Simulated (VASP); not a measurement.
# Lattice of TePt across functionals and dispersion corrections, part 2 of 3

How close do the usual functionals, with and without dispersion, come to the cell of TePt? LASPH is on for some levels and off for others; the table marks which. The start is a cell from a database of measured crystal structures.

VASP 6.6.1, plane waves and PAW; the level of theory is named at each step.

So far. Step 2 (Relaxation with PBEsol): It ends with a largest force of 0.010 eV/Å and a pressure of -0.01 GPa. The volume lies -1.1 % from that of the database's start, which holds the thermal and zero-point expansion of its experiment. The conventional cell has a = 3.962 and c = 19.768 Å.

The database entry behind the starting cell differs from later determinations by our own check (c about 0.8 % long), so it need not match the best structure at ambient conditions.

### Step 3. Relaxation with LDA

This step: LDA; plane waves and PAW (Te, Pt) (VASP 6.6.1).

LDA, the lowest rung, knows the local density alone.

File INCAR:

```
SYSTEM = TePt
PREC = Accurate
ENCUT = 520
EDIFF = 1E-06
NELM = 100
ISMEAR = -1
SIGMA = 0.05
LREAL = .FALSE.
ALGO = Normal
GGA = CA
NBANDS = 22
LORBIT = 11
LWAVE = .FALSE.
LCHARG = .FALSE.
KPAR = 2
IBRION = 2
NSW = 60
ISIF = 3
EDIFFG = -0.01
```

File POSCAR:

```
TePt
1.0
    1.9815000000      1.1440195584      6.6600000000
   -1.9815000000      1.1440195584      6.6600000000
    0.0000000000     -2.2880391168      6.6600000000
Te Pt
2 2
Direct
    0.0980000000      0.0980000000      0.0980000000
    0.9020000000      0.9020000000      0.9020000000
    0.3700000000      0.3700000000      0.3700000000
    0.6300000000      0.6300000000      0.6300000000
```

File KPOINTS:

```
Automatic mesh
0
Gamma
8 8 8
0 0 0
```

Potentials, in the order of the species: Te and Pt (PBE family, release 64).

Started as:

```sh
> mpirun -np 2 vasp_std
```

Log:

```text
[banner, memory and clock lines left out]
running    2 mpi-ranks, on    1 nodes
 distrk:  each k-point on    1 cores,    2 groups
 distr:  one band on    1 cores,    1 groups

 POSCAR found type information on POSCAR TePt
 POSCAR found :  2 types and       4 ions
 [... a notice as in an earlier step ...]

 LDA part: xc-table for (Slater(with rela. corr.)+CA(PZ))
 , standard interpolation
 POSCAR, INCAR and KPOINTS ok, starting setup
 FFT: planning ... GRIDC
 FFT: planning ... GRID_SOFT
 FFT: planning ... GRID
 WAVECAR not read
 entering main loop
       N       E                     dE             d eps       ncg     rms          rms(c)
DAV:   1     0.165259676507E+03    0.16526E+03   -0.14093E+04  2860   0.129E+03
DAV:   2    -0.174455245430E+02   -0.18271E+03   -0.16984E+03  3466   0.240E+02
DAV:   3    -0.249236686149E+02   -0.74781E+01   -0.73313E+01  3442   0.483E+01
DAV:   4    -0.250306170624E+02   -0.10695E+00   -0.10684E+00  3554   0.635E+00
DAV:   5    -0.250322866471E+02   -0.16696E-02   -0.16693E-02  3512   0.750E-01    0.169E+01
DAV:   6    -0.242729057862E+02    0.75938E+00   -0.27054E+00  3142   0.136E+01    0.916E+00
DAV:   7    -0.241246370610E+02    0.14827E+00   -0.47214E-01  2968   0.624E+00    0.337E+00
DAV:   8    -0.240765277027E+02    0.48109E-01   -0.13096E-01  3214   0.297E+00    0.117E+00
DAV:   9    -0.240749689409E+02    0.15588E-02   -0.13560E-02  3288   0.758E-01    0.452E-01
DAV:  10    -0.240744156281E+02    0.55331E-03   -0.32986E-03  3304   0.391E-01    0.102E-01
DAV:  11    -0.240743850727E+02    0.30555E-04   -0.20037E-04  3274   0.905E-02    0.568E-02
DAV:  12    -0.240743821113E+02    0.29614E-05   -0.15713E-05  3442   0.280E-02    0.449E-02
DAV:  13    -0.240743793372E+02    0.27741E-05   -0.54173E-06  3160   0.183E-02    0.133E-02
DAV:  14    -0.240743790173E+02    0.31993E-06   -0.11125E-06  1820   0.712E-03
   1 F= -.24074379E+02 E0= -.24065777E+02  d E =-.240744E+02
 curvature:   0.00 expect dE= 0.000E+00 dE for cont linesearch  0.000E+00
 trial: gam= 0.00000 g(F)=  0.138E-02 g(S)=  0.511E-01 ort = 0.000E+00 (trialstep = 0.100E+01)
 search vector abs. value=  0.524E-01
 bond charge predicted
       N       E                     dE             d eps       ncg     rms          rms(c)
DAV:   1    -0.245495548826E+02   -0.47518E+00   -0.90373E+00  3094   0.235E+01    0.492E+00
DAV:   2    -0.241219502626E+02    0.42760E+00   -0.18659E+00  3064   0.123E+01    0.222E+00
DAV:   3    -0.240617311203E+02    0.60219E-01   -0.13385E-01  2932   0.334E+00    0.875E-01
DAV:   4    -0.240535067549E+02    0.82244E-02   -0.37180E-02  3208   0.884E-01    0.364E-01
DAV:   5    -0.240517471608E+02    0.17596E-02   -0.47717E-03  3240   0.483E-01    0.300E-01
DAV:   6    -0.240517859975E+02   -0.38837E-04   -0.15619E-03  3118   0.192E-01    0.131E-01
DAV:   7    -0.240517362720E+02    0.49725E-04   -0.16555E-04  2998   0.959E-02    0.106E-01
DAV:   8    -0.240517436223E+02   -0.73502E-05   -0.22530E-05  3382   0.308E-02    0.182E-02
DAV:   9    -0.240517424814E+02    0.11409E-05   -0.50558E-06  3202   0.178E-02    0.996E-03
DAV:  10    -0.240517424527E+02    0.28694E-07   -0.56542E-07  1628   0.474E-03
   2 F= -.24051742E+02 E0= -.24043594E+02  d E =0.226366E-01
[... from here on, the cycles between the ionic steps are left out ...]
   3 F= -.24083933E+02 E0= -.24075493E+02  d E =-.955376E-02
   4 F= -.24086415E+02 E0= -.24077957E+02  d E =-.248253E-02
   5 F= -.24087248E+02 E0= -.24078810E+02  d E =-.331551E-02
   6 F= -.24088492E+02 E0= -.24080134E+02  d E =-.124367E-02
   7 F= -.24089214E+02 E0= -.24081073E+02  d E =-.196547E-02
   8 F= -.24089237E+02 E0= -.24081064E+02  d E =-.198849E-02
   9 F= -.24089034E+02 E0= -.24080829E+02  d E =0.203198E-03
  10 F= -.24089354E+02 E0= -.24081168E+02  d E =-.117446E-03
  11 F= -.24089490E+02 E0= -.24081295E+02  d E =-.136087E-03
  12 F= -.24089503E+02 E0= -.24081309E+02  d E =-.148614E-03
 curvature:  -0.52 expect dE=-0.162E-04 dE for cont linesearch -0.475E-05
 ZBRENT: interpolating
 opt :   0.8410  next Energy=   -24.089509 (dE=-0.155E-03)
 bond charge predicted
       N       E                     dE             d eps       ncg     rms          rms(c)
DAV:   1    -0.240894399151E+02    0.63710E-04   -0.34406E-03  2860   0.303E-01    0.217E-02
DAV:   2    -0.240894387147E+02    0.12003E-05   -0.48928E-05  3436   0.479E-02    0.112E-02
DAV:   3    -0.240894374655E+02    0.12492E-05   -0.17699E-06  2050   0.897E-03    0.716E-03
DAV:   4    -0.240894369262E+02    0.53933E-06   -0.13181E-06  1538   0.773E-03
  13 F= -.24089437E+02 E0= -.24081243E+02  d E =-.827052E-04
 curvature:  -0.66 expect dE=-0.139E-04 dE for cont linesearch -0.110E-06
 trial: gam=-0.01564 g(F)=  0.537E-05 g(S)=  0.156E-04 ort = 0.706E-05 (trialstep = 0.118E+01)
 search vector abs. value=  0.208E-04
 reached required accuracy - stopping structural energy minimisation
```

Elapsed: 9.1 min, on 2 MPI ranks of Intel Xeon 6975P-C (Granite Rapids), shared host; peak memory 0.82 GiB.

From OUTCAR (step 3):

```text
The static configuration has the point symmetry D_3d.

 Found     65 irreducible k-points:

   NELECT =      32.0000    total number of electrons

 E-fermi :   8.5527

 k-point     1 :       0.0000    0.0000    0.0000
  band No.  band energies     occupation
    ...
      9       5.4528      2.00000
     10       5.4528      2.00000
     11       6.6034      2.00000
     12       6.6034      2.00000
     13       6.8132      2.00000
     14       9.1343      0.00002
     15       9.1343      0.00002
     16       9.5142      0.00000
     17       9.8118      0.00000
     18      11.4787      0.00000
    ...

 k-point     2 :       0.1250    0.0000   -0.0000
  band No.  band energies     occupation
    ...
     10       5.2114      2.00000
     11       6.5693      2.00000
     12       6.6143      2.00000
     13       6.8745      2.00000
     14       7.9106      1.99999
     15       9.0649      0.00007
     16       9.7258      0.00000
     17      10.2978      0.00000
     18      10.8835      0.00000
     19      11.0387      0.00000
    ...

  Total       -0.0220810     -0.0220810      0.0177787      0.0000000      0.0000000     -0.0000000
  in kB       -0.4013249     -0.4013249      0.3231299      0.0000000      0.0000000     -0.0000000
  external PRESSURE =      -0.1598400 kB  Pullay stress =       0.0000000 kB

  energy-cutoff  :      520.00
  volume of cell :       88.15
      direct lattice vectors                 reciprocal lattice vectors
     1.972115794  1.138601585  6.543011984     0.253534808  0.146378390  0.050944937
    -1.972115794  1.138601585  6.543011984    -0.253534808  0.146378390  0.050944937
    -0.000000000 -2.277203169  6.543011984     0.000000000 -0.292756780  0.050944937

 POSITION                                       TOTAL-FORCE (eV/Angst)
 -----------------------------------------------------------------------------------
     -0.00000      0.00000      1.95240        -0.000000      0.000000      0.003761
     -0.00000      0.00000     17.67664         0.000000     -0.000000     -0.003761
     -0.00000      0.00000      7.26464         0.000000      0.000000     -0.006439
     -0.00000      0.00000     12.36440        -0.000000     -0.000000      0.006439
 -----------------------------------------------------------------------------------
    total drift:                                0.000000      0.000000      0.000000

  FREE ENERGIE OF THE ION-ELECTRON SYSTEM (eV)
  ---------------------------------------------------
  free  energy   TOTEN  =       -24.0894369262 eV

  energy  without entropy=      -24.0730500442  energy(sigma->0) =      -24.08124349

 total charge
# of ion       s       p       d       tot
------------------------------------------
    1        1.400   1.856   0.093   3.349
    2        1.400   1.856   0.093   3.349
    3        0.690   0.599   8.163   9.452
    4        0.690   0.599   8.163   9.452
--------------------------------------------------
tot          4.181   4.910  16.511  25.602

[... 8 parts as in an earlier step ...]

[... 5 further parts left out ...]
```

The PAW data sets were made with PBE, though LDA sets exist; this is a small mismatch.

Relaxation path:

| step | energy less that of the first step (eV) | largest force (eV/Å) | pressure (GPa) | volume (Å³) |
| --- | --- | --- | --- | --- |
| 1 | 0.0000 | 0.1154 | -2.10 | 90.58 |
| 2 | 0.0226 | 0.5310 | 4.27 | 86.75 |
| 3 | -0.0096 | 0.1585 | -0.01 | 89.20 |
| 4 | -0.0120 | 0.0993 | -0.05 | 88.99 |
| 5 | -0.0129 | 0.1147 | -0.07 | 88.73 |
| 6 | -0.0141 | 0.0872 | -0.01 | 88.48 |
| 7 | -0.0148 | 0.0322 | 0.16 | 87.99 |
| 8 | -0.0149 | 0.0394 | 0.15 | 88.05 |
| 9 | -0.0147 | 0.0381 | -0.44 | 88.39 |
| 10 | -0.0150 | 0.0228 | -0.09 | 88.18 |
| 11 | -0.0151 | 0.0203 | 0.03 | 88.14 |
| 12 | -0.0151 | 0.0137 | 0.02 | 88.14 |
| 13 | -0.0151 | 0.0064 | -0.02 | 88.15 |

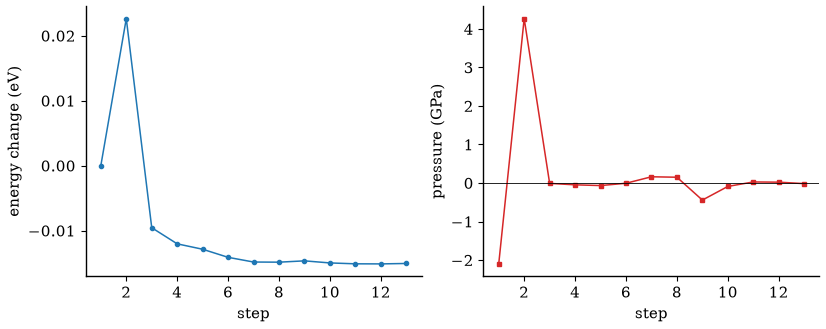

Energy and pressure along the relaxation.

| conventional cell, symmetrised | before | after | change |
| --- | --- | --- | --- |
| a (Å) | 3.963 | 3.944 | -0.5 % |
| b (Å) | 3.963 | 3.944 | -0.5 % |
| c (Å) | 19.980 | 19.629 | -1.8 % |
| volume (Å³/atom) | 22.65 | 22.04 | -2.7 % |

The atoms that moved most (Å, as changes of fractional coordinates times the final cell):

| atom | dx | dy | dz | length |
| --- | --- | --- | --- | --- |
| Te2 | 0.000 | 0.000 | -0.029 | 0.029 |
| Te1 | 0.000 | 0.000 | 0.029 | 0.029 |

Final coordinates:

```xyz
4
Lattice="1.9721 1.1386 6.5430 -1.9721 1.1386 6.5430 0.0000 -2.2772 6.5430" Properties=species:S:1:pos:R:3 pbc="T T T"
Te    0.0000    0.0000    1.9524
Te    0.0000    0.0000   17.6766
Pt    0.0000    0.0000    7.2646
Pt    0.0000    0.0000   12.3644
```

Numbers from this step:

| Item | Value |
| --- | --- |
| free energy (TOTEN) | -24.09 eV |
| energy at zero smearing | -24.08 eV |
| Fermi energy | 8.553 eV |
| pressure | -0.01598 GPa |
| SCF cycles over all ionic steps | 90 |

It ends at 22.04 Å³/atom, -2.7 % from the start, with -0.02 GPa left. The conventional cell has a = 3.944 and c = 19.629 Å.

### Step 4. Relaxation with PBE

This step: PBE; plane waves and PAW (Te, Pt) (VASP 6.6.1).

PBE, the usual starting point, adds the gradient of the density.

INCAR, as its differences from that of step 3:

```diff
@@ -9,3 +9,3 @@
 ALGO = Normal
-GGA = CA
+GGA = PE
 NBANDS = 22
```

POSCAR is that of step 3.

KPOINTS is that of step 3.

Started as:

```sh
> mpirun -np 2 vasp_std
```

Log:

```text
[banner, memory and clock lines left out]
running    2 mpi-ranks, on    1 nodes
[...]
LDA part: xc-table for (Slater+PW92), standard interpolation
 POSCAR, INCAR and KPOINTS ok, starting setup
[...]
entering main loop
       N       E                     dE             d eps       ncg     rms          rms(c)
DAV:   1     0.169355115003E+03    0.16936E+03   -0.14113E+04  2860   0.129E+03
DAV:   2    -0.129367175191E+02   -0.18229E+03   -0.16948E+03  3466   0.240E+02
DAV:   3    -0.203146185492E+02   -0.73779E+01   -0.72347E+01  3454   0.480E+01
DAV:   4    -0.204201265911E+02   -0.10551E+00   -0.10542E+00  3536   0.632E+00
[...]
DAV:  11    -0.197970344910E+02    0.18754E-04   -0.12769E-04  3438   0.732E-02    0.598E-02
DAV:  12    -0.197970352076E+02   -0.71657E-06   -0.20707E-05  3358   0.329E-02    0.444E-02
DAV:  13    -0.197970345157E+02    0.69194E-06   -0.70761E-06  3208   0.192E-02
   1 F= -.19797035E+02 E0= -.19788488E+02  d E =-.197970E+02
[... from here on, the cycles between the ionic steps are left out ...]
   2 F= -.19709776E+02 E0= -.19700514E+02  d E =0.872587E-01
   3 F= -.19843775E+02 E0= -.19834848E+02  d E =-.467404E-01
   4 F= -.19843790E+02 E0= -.19834870E+02  d E =-.467555E-01
   5 F= -.19845217E+02 E0= -.19836279E+02  d E =-.142719E-02
   6 F= -.19847248E+02 E0= -.19838283E+02  d E =-.345753E-02
   7 F= -.19848517E+02 E0= -.19839499E+02  d E =-.126957E-02
   8 F= -.19849027E+02 E0= -.19839937E+02  d E =-.177906E-02
   9 F= -.19847968E+02 E0= -.19838891E+02  d E =0.105908E-02
  10 F= -.19849192E+02 E0= -.19840107E+02  d E =-.164946E-03
  11 F= -.19849192E+02 E0= -.19840107E+02  d E =-.165174E-03
  12 F= -.19849238E+02 E0= -.19840161E+02  d E =-.461938E-04
 trial-energy change:   -0.000046  1 .order   -0.000045   -0.000086   -0.000004
 step:   1.4377(harm=  1.4377)  dis= 0.00163  next Energy=   -19.849237 (dE=-0.452E-04)
 reached required accuracy - stopping structural energy minimisation
```

The job ended after 9.4 min (2 MPI ranks; peak memory 0.97 GiB).

Parts of OUTCAR (step 4):

```text
  Total        0.0079012      0.0079012      0.0146153      0.0000000     -0.0000000      0.0000000
  in kB        0.1330649      0.1330649      0.2461372      0.0000000     -0.0000000      0.0000000
  external PRESSURE =       0.1707557 kB  Pullay stress =       0.0000000 kB

 POSITION                                       TOTAL-FORCE (eV/Angst)
 -----------------------------------------------------------------------------------
      0.00000      0.00000      1.97504        -0.000000      0.000000     -0.002265
      0.00000      0.00000     18.48396         0.000000     -0.000000      0.002265
      0.00000      0.00000      7.55966         0.000000      0.000000      0.000496
      0.00000      0.00000     12.89934        -0.000000      0.000000     -0.000496
 -----------------------------------------------------------------------------------
    total drift:                               -0.000000     -0.000000     -0.000000

  FREE ENERGIE OF THE ION-ELECTRON SYSTEM (eV)
  ---------------------------------------------------
  free  energy   TOTEN  =       -19.8492379623 eV

  energy  without entropy=      -19.8310849304  energy(sigma->0) =      -19.84016145

[... 2 parts as in an earlier step ...]

[... 2 further parts left out ...]
[key lines of the parts left out:]
E-fermi :   7.7770
```

The bonds form layers, held to each other by dispersion, which PBE lacks, so the spacing between them is unreliable.

Relaxation path:

| step | energy less that of the first step (eV) | largest force (eV/Å) | pressure (GPa) | volume (Å³) |
| --- | --- | --- | --- | --- |
| 1 | 0.0000 | 0.3299 | 4.72 | 90.58 |
| 2 | 0.0873 | 0.7802 | -6.26 | 99.62 |
| 3 | -0.0467 | 0.1329 | 0.01 | 93.78 |
| 4 | -0.0468 | 0.1245 | 0.10 | 93.72 |
| 5 | -0.0482 | 0.0968 | 0.09 | 93.92 |
| 6 | -0.0502 | 0.1070 | 0.05 | 94.52 |
| 7 | -0.0515 | 0.0529 | -0.05 | 94.83 |
| 8 | -0.0520 | 0.0402 | -0.21 | 95.23 |
| 9 | -0.0509 | 0.0641 | 0.65 | 94.85 |
| 10 | -0.0522 | 0.0223 | 0.02 | 95.12 |
| 11 | -0.0522 | 0.0215 | 0.00 | 95.13 |
| 12 | -0.0522 | 0.0023 | 0.02 | 95.14 |

| conventional cell, symmetrised | before | after | change |
| --- | --- | --- | --- |
| a (Å) | 3.963 | 4.014 | +1.3 % |
| b (Å) | 3.963 | 4.014 | +1.3 % |
| c (Å) | 19.980 | 20.459 | +2.4 % |
| volume (Å³/atom) | 22.65 | 23.78 | +5.0 % |

The atoms that moved most (Å, as changes of fractional coordinates times the final cell):

| atom | dx | dy | dz | length |
| --- | --- | --- | --- | --- |
| Te1 | 0.000 | 0.000 | -0.030 | 0.030 |
| Te2 | 0.000 | 0.000 | 0.030 | 0.030 |
| Pt4 | 0.000 | 0.000 | 0.010 | 0.010 |
| Pt3 | 0.000 | 0.000 | -0.010 | 0.010 |

Final coordinates:

```xyz
4
Lattice="2.0068 1.1586 6.8197 -2.0068 1.1586 6.8197 0.0000 -2.3172 6.8197" Properties=species:S:1:pos:R:3 pbc="T T T"
Te    0.0000    0.0000    1.9750
Te    0.0000    0.0000   18.4840
Pt    0.0000    0.0000    7.5597
Pt    0.0000    0.0000   12.8993
```

It ends at 23.78 Å³/atom, +5.0 % from the start, with 0.02 GPa left. The conventional cell has a = 4.014 and c = 20.459 Å.

### Step 5. Relaxation with r2SCAN

This step: r2SCAN; plane waves and PAW (Te, Pt) (VASP 6.6.1).

r2SCAN adds the kinetic-energy density, costs more than a GGA and is run with LASPH.

INCAR, as its differences from that of step 4:

```diff
@@ -9,3 +9,4 @@
 ALGO = Normal
-GGA = PE
+METAGGA = R2SCAN
+LASPH = .TRUE.
 NBANDS = 22
```

POSCAR is that of step 4.

KPOINTS is that of step 4.

Started as:

```sh
> mpirun -np 2 vasp_std
```

Log:

```text
[banner, memory and clock lines left out]
running    2 mpi-ranks, on    1 nodes
[...]
[... a notice as in an earlier step ...]

 LDA part: xc-table for (None), standard interpolation
 POSCAR, INCAR and KPOINTS ok, starting setup
[...]
entering main loop
       N       E                     dE             d eps       ncg     rms          rms(c)
DAV:   1     0.319253972238E+02    0.31925E+02   -0.14593E+04  2860   0.133E+03
DAV:   2    -0.156222795516E+03   -0.18815E+03   -0.17490E+03  3464   0.248E+02
DAV:   3    -0.163744950825E+03   -0.75222E+01   -0.73796E+01  3442   0.493E+01
DAV:   4    -0.163841932784E+03   -0.96982E-01   -0.96894E-01  3378   0.622E+00
[...]
DAV:  13    -0.155379676519E+03   -0.67952E-05   -0.20323E-05  3340   0.272E-02    0.275E-02
DAV:  14    -0.155379677591E+03   -0.10719E-05   -0.77867E-07  2114   0.504E-03    0.819E-03
DAV:  15    -0.155379677459E+03    0.13190E-06   -0.58015E-07  1688   0.511E-03
   1 F= -.15537968E+03 E0= -.15537168E+03  d E =-.155380E+03
[... from here on, the cycles between the ionic steps are left out ...]
   2 F= -.15535300E+03 E0= -.15534438E+03  d E =0.266750E-01
   3 F= -.15539361E+03 E0= -.15538539E+03  d E =-.139374E-01
   4 F= -.15539673E+03 E0= -.15538845E+03  d E =-.311642E-02
   5 F= -.15539958E+03 E0= -.15539117E+03  d E =-.596303E-02
   6 F= -.15540198E+03 E0= -.15539339E+03  d E =-.239846E-02
   7 F= -.15540287E+03 E0= -.15539407E+03  d E =-.329540E-02
   8 F= -.15540066E+03 E0= -.15539183E+03  d E =0.221096E-02
   9 F= -.15540321E+03 E0= -.15539440E+03  d E =-.336924E-03
  10 F= -.15540342E+03 E0= -.15539463E+03  d E =-.213213E-03
 trial-energy change:   -0.000213  1 .order   -0.000215   -0.000331   -0.000099
 step:   1.9554(harm=  1.9554)  dis= 0.00422  next Energy=  -155.403446 (dE=-0.236E-03)
 reached required accuracy - stopping structural energy minimisation
```

Run time: 38 min. Hardware: 2 MPI ranks; peak memory 1 GiB; 76 min of CPU time.

Parts of OUTCAR (step 5):

```text
  Total        0.0285552      0.0285552     -0.0325626      0.0000000     -0.0000000     -0.0000000
  in kB        0.4857439      0.4857439     -0.5539130      0.0000000     -0.0000000     -0.0000000
  external PRESSURE =       0.1391916 kB  Pullay stress =       0.0000000 kB

 POSITION                                       TOTAL-FORCE (eV/Angst)
 -----------------------------------------------------------------------------------
      0.00000      0.00000      1.98115        -0.000000     -0.000000     -0.005025
      0.00000      0.00000     18.66336         0.000000      0.000000      0.005025
      0.00000      0.00000      7.62833        -0.000000     -0.000000     -0.001563
      0.00000      0.00000     13.01618         0.000000      0.000000      0.001563
 -----------------------------------------------------------------------------------
    total drift:                                0.000000      0.000000      0.000000

  FREE ENERGIE OF THE ION-ELECTRON SYSTEM (eV)
  ---------------------------------------------------
  free  energy   TOTEN  =      -155.4034234444 eV

  energy  without entropy=     -155.3858313976  energy(sigma->0) =     -155.39462742

[... 2 parts as in an earlier step ...]

[... 2 further parts left out ...]
[key lines of the parts left out:]
E-fermi :   7.7857
```

The bonds form layers, held to each other by dispersion, which r2SCAN holds only at short range, so the spacing between them may come out too wide.

Relaxation path:

| step | energy less that of the first step (eV) | largest force (eV/Å) | pressure (GPa) | volume (Å³) |
| --- | --- | --- | --- | --- |
| 1 | 0.0000 | 0.0857 | 2.59 | 90.58 |
| 2 | 0.0267 | 0.5257 | -3.88 | 95.46 |
| 3 | -0.0139 | 0.1532 | 0.02 | 92.34 |
| 4 | -0.0171 | 0.1145 | 0.03 | 92.61 |
| 5 | -0.0199 | 0.1574 | 0.08 | 93.22 |
| 6 | -0.0223 | 0.0838 | -0.10 | 93.67 |
| 7 | -0.0232 | 0.0685 | -0.30 | 94.25 |
| 8 | -0.0210 | 0.0908 | 1.02 | 93.71 |
| 9 | -0.0235 | 0.0280 | 0.05 | 94.10 |
| 10 | -0.0237 | 0.0050 | 0.01 | 94.19 |

| conventional cell, symmetrised | before | after | change |
| --- | --- | --- | --- |
| a (Å) | 3.963 | 3.975 | +0.3 % |
| b (Å) | 3.963 | 3.975 | +0.3 % |
| c (Å) | 19.980 | 20.645 | +3.3 % |
| volume (Å³/atom) | 22.65 | 23.55 | +4.0 % |

The atoms that moved most (Å, as changes of fractional coordinates times the final cell):

| atom | dx | dy | dz | length |
| --- | --- | --- | --- | --- |
| Te2 | 0.000 | 0.000 | 0.042 | 0.042 |
| Te1 | 0.000 | 0.000 | -0.042 | 0.042 |
| Pt3 | 0.000 | 0.000 | -0.010 | 0.010 |
| Pt4 | 0.000 | 0.000 | 0.010 | 0.010 |

The relaxed structure:

```
Te Pt
1.0
     1.98773    1.14762    6.88150
    -1.98773    1.14762    6.88150
     0.00000   -2.29523    6.88150
Te Pt
2 2
Direct
  0.09596 0.09596 0.09596
  0.90404 0.90404 0.90404
  0.36951 0.36951 0.36951
  0.63049 0.63049 0.63049
```

It ends at 23.55 Å³/atom, +4.0 % from the start, with 0.01 GPa left. The conventional cell has a = 3.975 and c = 20.645 Å.

(Part 2 of 3 ends here.)

[Lines on the potential files, build, host, timing and source positions are cut from VASP's logs without a mark.]

[Logs are printed without paths, hosts, clocks, repeated set-up lines and the standing remarks that a program may print on its own settings, such as how far it seeks lower states.]

[Hosts, paths, dates, database ids (printed as entryN), source tags and the programs' standing remarks are cut or masked in the printed files.]

[A measured line is paired with the nearest computed mode of its activity, which favours agreement.]

[In band tables of VASP the shares of atoms and orbitals are scaled to a sum of 1 inside the atoms' spheres.]
